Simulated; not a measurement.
# The crystal structure of LaCuSb₂

LaCuSb₂ in the tetragonal space group P4/nmm; a = 4.339 Å and c = 10.199 Å. This is the relaxed structure, by PBEsol.

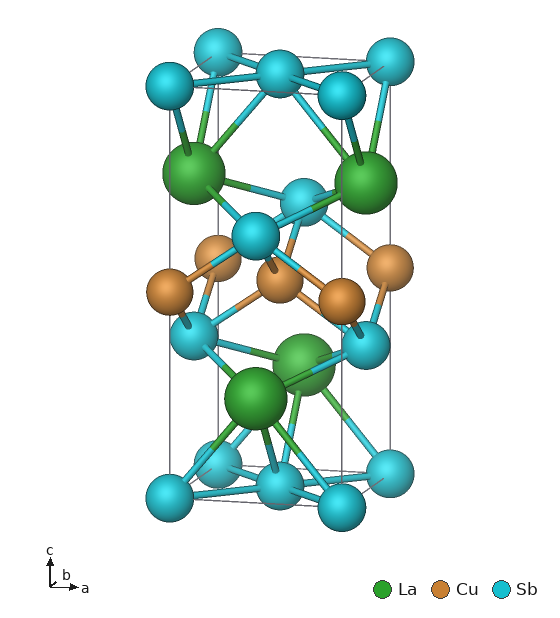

An atom on a face belongs half to this cell, one on an edge a quarter and one at a corner an eighth, since the neighbouring cells share it. That gives:

| element | place | drawn | share of each | atoms |
| --- | --- | --- | --- | --- |
| La | on a face | 4 | 1/2 | 2 |
| Cu | on an edge | 4 | 1/4 | 1 |
| Cu | inside | 1 | 1 | 1 |
| Sb | at a corner | 8 | 1/8 | 1 |
| Sb | on a face | 6 | 1/2 | 3 |

So the cell holds 2 La, 2 Cu and 4 Sb, which is two formula units of LaCuSb₂.

Its volume is 192.03 Å³ and the atoms in it weigh 891.94 u, so the density is 891.94 × 1.6605 / 192.03 = 7.71 g/cm³.

The run (cell relaxation, PBEsol, LaCuSb2, 8 atoms, k-mesh 8×8×4, cutoff 420 eV) took 1.8 min on 4 threads of Arm Neoverse V2, shared host.
